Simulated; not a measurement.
Geometry relaxation, with input and output: GaN (part 1 of 2)

- system: GaN (4 atoms in the cell)
- method: DFT PBE, scalar-relativistic, plane waves, PAW, no spin polarisation

The structure was made by a generator, so it may or may not be a known phase.

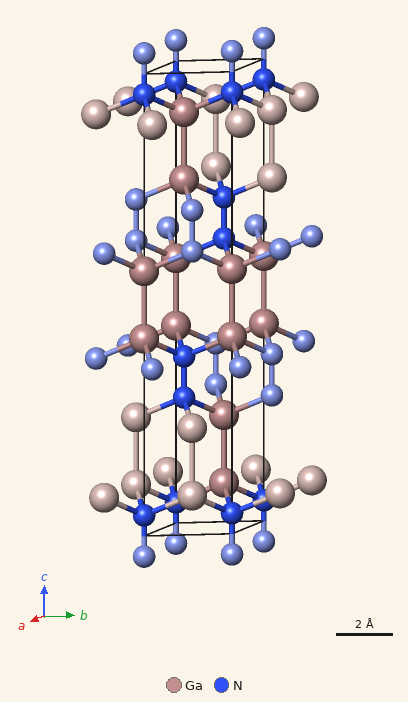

The structure as given in the input (ball-and-stick view of the cell 3 times as large as that of the calculation, set on its symmetry axes, seen slightly off an axis; neighbours outside the cell are drawn fainter).

### Input file
```yaml
crystal:
  lattice:
    - [1.5962679446, 0.9216057275, 5.5927800523]
    - [-1.5962679446, 0.9216057275, 5.5927800523]
    - [0.0, -1.843211455, 5.5927800523]
  atoms:
    - { symbol: Ga, position: [0.573045153, 0.573045153, 0.573045153] }
    - { symbol: Ga, position: [0.426954847, 0.426954847, 0.426954847] }
    - { symbol: "N", position: [0.0445853693, 0.0445853693, 0.0445853693] }
    - { symbol: "N", position: [0.9554146307, 0.9554146307, 0.9554146307] }
basis:
  ecutwfc: 420
kpoints:
  mp_grid: { grid: [6, 6, 6] }
hamiltonian:
  xc: pbe
scf:
  occupations: { method: gaussian, width: 0.1 }
  lower_state_search: "off"
output:
  forces: true
  stress: true
  eigenvalues: true
relax:
  adjacent_minimum: "off"
  f_tol: 0.04
  max_steps: 70
  cell: { stress_tol: 0.4 }
```

Run on 1 thread of Arm Neoverse V1, 24 GiB of memory available, shared host.

Launch command:
```bash
dft run input.yaml --threads 1 --pin off --max-ram 2560MiB --backend cpu --events-out ev --progress --plain --runs-dir out
```

### Output
```
basis.fft_grid_basis auto: the FFT boxes are laid along the combinations [[1, 0, -1], [0, 1, -1], [0, 0, 1]] of the cell's own vectors, 3.193, 3.193 and 5.889 Å long. The dense box has 24×24×40 points. Along the cell's own vectors, as sized, it would have 40×40×40, 2.78 times as many. Of the 12 symmetry operations that the crystal satisfies within crystal.symmetry.tolerance (time reversal apart; of a slab, those that keep its plane) the dense box along the cell's own vectors carries 12, and the one as laid loses 8 of those. basis.fft_grid_basis: typed keeps the cell's own vectors: state it where this run's energies or levels are differenced outside the engine with another run's, or held beside a run that keeps those vectors.
Engine: dft, aarch64-unknown-linux-gnu
Pseudopotentials: kind: paw
Pseudopotential: Ga, paw, valence charge 13, recommended cutoff 420 eV (normal), Ga.paw
Pseudopotential: N, paw, valence charge 5, recommended cutoff 420 eV (normal), N.paw
Functional definition: PBE
  parameter kappa = 0.804
  parameter beta = 0.06672455060314922
  exchange = pbe_x(kappa = kappa, mu = beta*pi^2/3)
  correlation = pbe_c(beta = beta)
Crystal: 4 atoms, lattice volume = 49.366 Å³
Basis set: ecut = 420 eV, 991 PW (Γ), FFT grids on a1−a3, a2−a3, a3, exchange–correlation on 48×48×80 points (8 copies of the dense FFT grid, shifted against one another)
Bands: 22, of which v1, the nominal top of the filled ones, is band 18 counted from 1 (17 counted from 0)
Symmetry: 12 space group operations
Space group: R-3m (ITA 166), of the structure as read, at distance tolerance 3.7e-5 Å
k-points: 32 of 216
Non-local potential: Ga, projectors of the file, l = 0: 2, l = 1: 2, l = 2: 3, l = 3: 1
Non-local potential: N, projectors of the file, l = 0: 2, l = 1: 2, l = 2: 1
PAW form: soft (Blöchl's): semilocal exchange-correlation on the pseudo side does not see the compensation charge
PAW one-centre angular grid: Ga, 590 points (default); XC on 64 Gauss nodes
PAW one-centre angular grid: N, 110 points (default); XC on 64 Gauss nodes
Initial density: superposition of atomic densities (neutral atoms: chi_scale 0, normalization atom), corrected by the library's trained network
Initial wavefunctions: pseudopotential atomic-orbital guess
Functional: x = pbe(κ = 0.804, μ = 0.2195149727645171), c = pbe(β = 0.06672455060314922)
SCF iter   1: F=—  HF=-8333.696731 eV  |F-HF|=—  |Δ(HF+E_count)|=         —  Δρ=5.44e-3  dr2=2.27e-2  ethr=1.77e-3  ⟨swp⟩=4.8  Hψ=2735  notcnv=0
preconditioner: auto → none  [insulator: Δε(μ)=0.741 eV  Ē_g=15.905 eV  σ=0.100 eV  W_gap=1.00  n_scr=16 (ndim 8)  ℏωp=31.7 eV  f_vac=0.000  D(μ)=0.00/eV (n_scr^D=0)  ε∞_Penn≈5.0]
SCF iter   2: F=—  HF=-8333.693023 eV  |F-HF|=—  |Δ(HF+E_count)|=   3.71e-3  Δρ=1.97e-3  dr2=1.53e-3  ethr=6.32e-5  ⟨swp⟩=2.5  Hψ=1399  notcnv=0
SCF iter   3: F=—  HF=-8333.693269 eV  |F-HF|=—  |Δ(HF+E_count)|=   2.46e-4  Δρ=7.94e-4  dr2=1.93e-4  ethr=4.24e-6  ⟨swp⟩=2.2  Hψ=1010  notcnv=0
SCF iter   4: F=—  HF=-8333.693357 eV  |F-HF|=—  |Δ(HF+E_count)|=   8.72e-5  Δρ=1.91e-4  dr2=1.16e-5  ethr=5.37e-7  ⟨swp⟩=2.0  Hψ=1217  notcnv=0
SCF iter   5: F=—  HF=-8333.693366 eV  |F-HF|=—  |Δ(HF+E_count)|=   9.69e-6  Δρ=4.91e-5  dr2=8.53e-7  ethr=3.22e-8  ⟨swp⟩=2.0  Hψ=1249  notcnv=0
SCF iter   6: F=-8333.693367 eV  HF=-8333.693367 eV  |F-HF|=7.37e-8  |Δ(HF+E_count)|=   4.69e-7  Δρ=1.89e-5  dr2=9.39e-8  ethr=2.78e-10  ⟨swp⟩=5.9  Hψ=3306  notcnv=0
SCF 1 converged in 6 iterations: F = -8333.693367 eV  dr2 = 9.39e-8
  greatest PAW one-centre occupation: 0.995 electrons in one spin orbital (limit 2), on the Ga atom at site 1 (counted from 0), in its partial waves of l = 2
relax step   1: F+E_penalty+E_count = -8333.69336683 eV  Δ(F+E_penalty+E_count) = +0.000e0 eV  max|allowed force component| = 4.809e-1 eV/Å  Δτ_max = 0.0000 Å  P = -0.217 GPa  Ω = 49.366 Å³  (6 SCF iters, dr2 threshold 1.00e-7 eV, accepted)
Crystal: 4 atoms, lattice volume = 49.480 Å³
Initial density: handed on by an earlier stage of this run
Initial wavefunctions: those handed on with the density
iter 1 solved again at ethr=2.46e-6 eV; its pass at ethr=3.10e-3 eV (dr2=8.86e-4 eV) is discarded
SCF iter   1: F=—  HF=-8333.699149 eV  |F-HF|=—  |Δ(HF+E_count)|=         —  Δρ=2.49e-3  dr2=8.96e-4  ethr=2.46e-6  ⟨swp⟩=2.0  Hψ=3599  notcnv=0
preconditioner: auto → none  [insulator: Δε(μ)=0.840 eV  Ē_g=15.888 eV  σ=0.100 eV  W_gap=1.00  n_scr=16 (ndim 8)  ℏωp=31.7 eV  f_vac=0.000  D(μ)=0.00/eV (n_scr^D=0)  ε∞_Penn≈5.0]
SCF iter   2: F=—  HF=-8333.698968 eV  |F-HF|=—  |Δ(HF+E_count)|=   1.81e-4  Δρ=1.06e-3  dr2=1.44e-4  ethr=2.46e-6  ⟨swp⟩=2.8  Hψ=1249  notcnv=0
SCF iter   3: F=—  HF=-8333.698964 eV  |F-HF|=—  |Δ(HF+E_count)|=   3.82e-6  Δρ=1.95e-4  dr2=1.05e-5  ethr=3.99e-7  ⟨swp⟩=2.0  Hψ=1193  notcnv=0
SCF iter   4: F=—  HF=-8333.698962 eV  |F-HF|=—  |Δ(HF+E_count)|=   2.25e-6  Δρ=5.82e-5  dr2=5.51e-7  ethr=2.93e-8  ⟨swp⟩=2.0  Hψ=1244  notcnv=0
iter 5 did not close the SCF: its close was put off for the readings that it lacked (scf_convergence_deferred on its scf_iter line)
SCF iter   5: F=-8333.698962 eV  HF=-8333.698963 eV  |F-HF|=8.32e-8  |Δ(HF+E_count)|=   5.42e-7  Δρ=1.70e-5  dr2=1.33e-7  ethr=1.53e-9  ⟨swp⟩=2.0  Hψ=1249  notcnv=0
SCF iter   6: F=-8333.698963 eV  HF=-8333.698963 eV  |F-HF|=1.92e-9  |Δ(HF+E_count)|=   3.38e-9  Δρ=2.82e-6  dr2=1.39e-9  ethr=3.71e-10  ⟨swp⟩=2.0  Hψ=2651  notcnv=0
SCF 2 converged in 6 iterations: F = -8333.698963 eV  dr2 = 1.39e-9
relax step   2: F+E_penalty+E_count = -8333.69896253 eV  Δ(F+E_penalty+E_count) = -5.596e-3 eV  max|allowed force component| = 3.274e-1 eV/Å  Δτ_max = 0.0140 Å  P = -0.030 GPa  Ω = 49.480 Å³  energy of the carried Pulay correction = -3.239e-4 eV  (6 SCF iters, dr2 threshold 4.00e-7 eV, accepted)
Crystal: 4 atoms, lattice volume = 49.748 Å³
Basis set: ecut = 420 eV, 1003 PW (Γ), FFT grids on a1−a3, a2−a3, a3, exchange–correlation on 48×48×80 points (8 copies of the dense FFT grid, shifted against one another)
iter 1 solved again at ethr=1.59e-5 eV; its pass at ethr=3.10e-3 eV (dr2=5.73e-3 eV) is discarded
SCF iter   1: F=—  HF=-8333.694235 eV  |F-HF|=—  |Δ(HF+E_count)|=         —  Δρ=4.74e-3  dr2=5.62e-3  ethr=1.59e-5  ⟨swp⟩=1.0  Hψ=3657  notcnv=0
preconditioner: auto → none  [insulator: Δε(μ)=0.888 eV  Ē_g=15.762 eV  σ=0.100 eV  W_gap=1.00  n_scr=16 (ndim 8)  ℏωp=31.6 eV  f_vac=0.000  D(μ)=0.00/eV (n_scr^D=0)  ε∞_Penn≈5.0]
SCF iter   2: F=—  HF=-8333.693055 eV  |F-HF|=—  |Δ(HF+E_count)|=   1.18e-3  Δρ=1.90e-3  dr2=4.74e-4  ethr=1.56e-5  ⟨swp⟩=2.0  Hψ=1116  notcnv=0
SCF iter   3: F=—  HF=-8333.693172 eV  |F-HF|=—  |Δ(HF+E_count)|=   1.17e-4  Δρ=5.48e-4  dr2=4.48e-5  ethr=1.32e-6  ⟨swp⟩=2.0  Hψ=891  notcnv=0
SCF iter   4: F=—  HF=-8333.693177 eV  |F-HF|=—  |Δ(HF+E_count)|=   4.50e-6  Δρ=1.55e-4  dr2=4.39e-6  ethr=1.24e-7  ⟨swp⟩=2.0  Hψ=884  notcnv=0
iter 5 did not close the SCF: its close was put off for the readings that it lacked (scf_convergence_deferred on its scf_iter line)
SCF iter   5: F=-8333.693179 eV  HF=-8333.693179 eV  |F-HF|=4.97e-8  |Δ(HF+E_count)|=   2.04e-6  Δρ=2.59e-5  dr2=1.05e-7  ethr=1.22e-8  ⟨swp⟩=2.7  Hψ=1256  notcnv=0
SCF iter   6: F=-8333.693179 eV  HF=-8333.693179 eV  |F-HF|=4.78e-8  |Δ(HF+E_count)|=   8.73e-8  Δρ=7.55e-6  dr2=1.69e-8  ethr=2.92e-10  ⟨swp⟩=2.0  Hψ=2684  notcnv=0
SCF 3 converged in 6 iterations: F = -8333.693179 eV  dr2 = 1.69e-8
relax step   3: F+E_penalty+E_count = -8333.69317869 eV  Δ(F+E_penalty+E_count) = +5.784e-3 eV  max|allowed force component| = 4.437e-1 eV/Å  Δτ_max = 0.0200 Å  P = -1.442 GPa  Ω = 49.748 Å³  energy of the carried Pulay correction = -1.087e-3 eV  (6 SCF iters, dr2 threshold 4.00e-7 eV, rejected (line search))
Crystal: 4 atoms, lattice volume = 49.410 Å³
iter 1 solved again at ethr=7.04e-6 eV; its pass at ethr=3.10e-3 eV (dr2=2.54e-3 eV) is discarded
SCF iter   1: F=—  HF=-8333.704025 eV  |F-HF|=—  |Δ(HF+E_count)|=         —  Δρ=3.08e-3  dr2=2.64e-3  ethr=7.04e-6  ⟨swp⟩=2.4  Hψ=3590  notcnv=0
preconditioner: auto → none  [insulator: Δε(μ)=0.865 eV  Ē_g=15.859 eV  σ=0.100 eV  W_gap=1.00  n_scr=16 (ndim 8)  ℏωp=31.7 eV  f_vac=0.000  D(μ)=0.00/eV (n_scr^D=0)  ε∞_Penn≈5.0]
SCF iter   2: F=—  HF=-8333.703416 eV  |F-HF|=—  |Δ(HF+E_count)|=   6.09e-4  Δρ=1.16e-3  dr2=1.95e-4  ethr=7.04e-6  ⟨swp⟩=2.0  Hψ=1118  notcnv=0
SCF iter   3: F=—  HF=-8333.703459 eV  |F-HF|=—  |Δ(HF+E_count)|=   4.34e-5  Δρ=3.52e-4  dr2=1.79e-5  ethr=5.43e-7  ⟨swp⟩=2.0  Hψ=877  notcnv=0
SCF iter   4: F=—  HF=-8333.703469 eV  |F-HF|=—  |Δ(HF+E_count)|=   9.43e-6  Δρ=1.16e-4  dr2=1.78e-6  ethr=4.98e-8  ⟨swp⟩=2.0  Hψ=890  notcnv=0
SCF iter   5: F=—  HF=-8333.703469 eV  |F-HF|=—  |Δ(HF+E_count)|=   9.77e-8  Δρ=1.37e-5  dr2=2.74e-8  ethr=4.94e-9  ⟨swp⟩=2.9  Hψ=1277  notcnv=0
SCF iter   6: F=—  HF=-8333.703469 eV  |F-HF|=—  |Δ(HF+E_count)|=   2.62e-8  Δρ=2.25e-6  dr2=1.26e-9  ethr=7.11e-12  ⟨swp⟩=4.8  Hψ=2606  notcnv=0
SCF iter   7: F=-8333.703469 eV  HF=-8333.703469 eV  |F-HF|=3.64e-11  |Δ(HF+E_count)|=   1.25e-9  Δρ=6.21e-7  dr2=8.98e-11  ethr=3.50e-12  ⟨swp⟩=4.0  Hψ=2533  notcnv=0
SCF 4 converged in 7 iterations: F = -8333.703469 eV  dr2 = 8.98e-11
relax step   4: F+E_penalty+E_count = -8333.70346879 eV  Δ(F+E_penalty+E_count) = -4.506e-3 eV  max|allowed force component| = 2.861e-2 eV/Å  Δτ_max = 0.0078 Å  P = -0.164 GPa  Ω = 49.410 Å³  energy of the carried Pulay correction = -1.240e-4 eV  (7 SCF iters, accepted)
Initial wavefunctions: pseudopotential atomic-orbital guess (no wavefunctions were taken with the density)
iter 1 solved again at ethr=2.66e-8 eV; its pass at ethr=3.10e-3 eV (dr2=9.59e-6 eV) is discarded
SCF iter   1: F=—  HF=-8333.703530 eV  |F-HF|=—  |Δ(HF+E_count)|=         —  Δρ=2.97e-6  dr2=6.64e-10  ethr=2.66e-8  ⟨swp⟩=3.0  Hψ=4870  notcnv=0
eigensolver tolerance schedule: the retry pair's looser diagonalisation over-reported the residual by 14456.25 of it (diagonalisation noise at 0.14 of the residual, at the tolerance the schedule requests for it); recorded, not acted on — ethr = c·dr2/N_el stays at c = 1.0e-1
preconditioner: auto → none  [insulator: Δε(μ)=0.858 eV  Ē_g=15.857 eV  σ=0.100 eV  W_gap=1.00  n_scr=16 (ndim 8)  ℏωp=31.7 eV  f_vac=0.000  D(μ)=0.00/eV (n_scr^D=0)  ε∞_Penn≈5.0]
SCF iter   2: F=—  HF=-8333.703527 eV  |F-HF|=—  |Δ(HF+E_count)|=   2.44e-6  Δρ=1.67e-6  dr2=2.25e-10  ethr=1.84e-12  ⟨swp⟩=2.9  Hψ=1375  notcnv=0
iter 3 did not close the SCF: its close was put off for the readings that it lacked (scf_convergence_deferred on its scf_iter line)
SCF iter   3: F=-8333.703527 eV  HF=-8333.703527 eV  |F-HF|=4.55e-11  |Δ(HF+E_count)|=  7.44e-10  Δρ=3.14e-7  dr2=4.89e-11  ethr=1.00e-12  ⟨swp⟩=2.0  Hψ=1280  notcnv=0
iter 4 did not close the SCF: its close was put off for the readings that it lacked (scf_convergence_deferred on its scf_iter line)
SCF iter   4: F=-8333.703527 eV  HF=-8333.703527 eV  |F-HF|=0.00e0  |Δ(HF+E_count)|=  1.27e-11  Δρ=8.65e-8  dr2=1.12e-12  ethr=1.00e-12  ⟨swp⟩=1.9  Hψ=1148  notcnv=0
iter 5 did not close the SCF: its close was put off for the readings that it lacked (scf_convergence_deferred on its scf_iter line)
SCF iter   5: F=-8333.703527 eV  HF=-8333.703527 eV  |F-HF|=1.82e-12  |Δ(HF+E_count)|=  1.82e-12  Δρ=4.25e-8  dr2=2.53e-13  ethr=1.00e-12  ⟨swp⟩=1.0  Hψ=704  notcnv=0
iter 6 did not close the SCF: its close was put off for the readings that it lacked (scf_convergence_deferred on its scf_iter line)
SCF iter   6: F=-8333.703527 eV  HF=-8333.703527 eV  |F-HF|=1.82e-12  |Δ(HF+E_count)|=    0.00e0  Δρ=1.38e-8  dr2=3.46e-14  ethr=1.00e-12  ⟨swp⟩=1.0  Hψ=704  notcnv=0
SCF iter   7: F=-8333.703527 eV  HF=-8333.703527 eV  |F-HF|=0.00e0  |Δ(HF+E_count)|=  1.82e-12  Δρ=1.37e-9  dr2=6.52e-16  ethr=1.00e-12  ⟨swp⟩=1.0  Hψ=1536  notcnv=0
SCF 5 converged in 7 iterations: F = -8333.703527 eV  dr2 = 6.52e-16
relax step   5: F+E_penalty+E_count = -8333.70352713 eV  Δ(F+E_penalty+E_count) = -5.834e-5 eV  max|allowed force component| = 2.849e-2 eV/Å  Δτ_max = 0.0000 Å  P = -0.159 GPa  Ω = 49.410 Å³  stress off target by 3.05e-1 GPa  SCF on the basis re-selected at this cell (its energy is not comparable with the rows above)  (7 SCF iters)
```

Cost: the PBE cell relaxation behind this (4 atoms in its input) needed 12 s (wall time) on one thread of Arm Neoverse V1. The machine was shared, so the time is rough. The program was a development build.
